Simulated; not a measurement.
# Phonon branches of Al

Aluminum (Al) in the cubic space group Fm3̄m, with a = 4.044 Å. Frequencies computed with PBE by density-functional perturbation theory on 8 × 8 × 8 wavevectors (a plane-wave cutoff of 420 eV and 24 × 24 × 24 k-points), at the computed lattice constants. Dots mark the points of the path between which the lines are smooth curves.

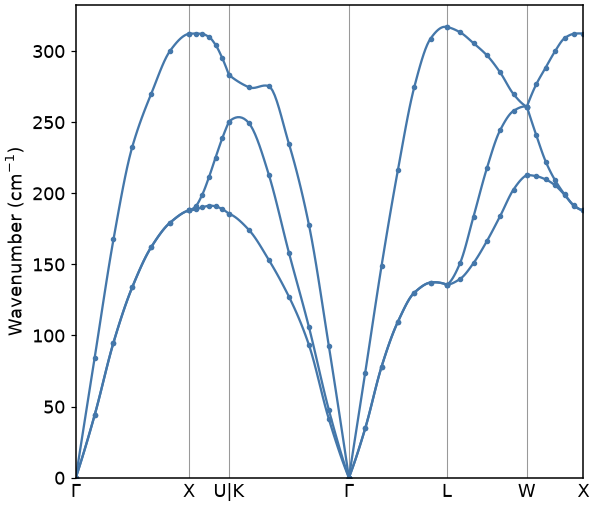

One atom in the primitive cell leaves just the three acoustic branches. On the lines shown the spectrum ends at 317 cm⁻¹, at L. Along Γ–X, for example, the two lowest branches coincide: they are the transverse acoustic pair, which reaches 188 cm⁻¹ at X.

| point | frequencies (cm⁻¹) |
| --- | --- |
| Γ | 0.0 (3×) |
| X | 188 (2×), 312 |
| U, K | 186, 250, 283 |
| L | 136 (2×), 317 |
| W | 213, 261 (2×) |

Cost of the run (DFPT phonons and electron-phonon coupling, PBE, Al, 1 atom, k-mesh 24×24×24, cutoff 420 eV, q-mesh 8×8×8, dense mesh 44×44×44): 4.4 min of wall time on 1 × NVIDIA GB200 (shared by up to 2 runs) with 16 threads of Arm Neoverse V2, shared host.
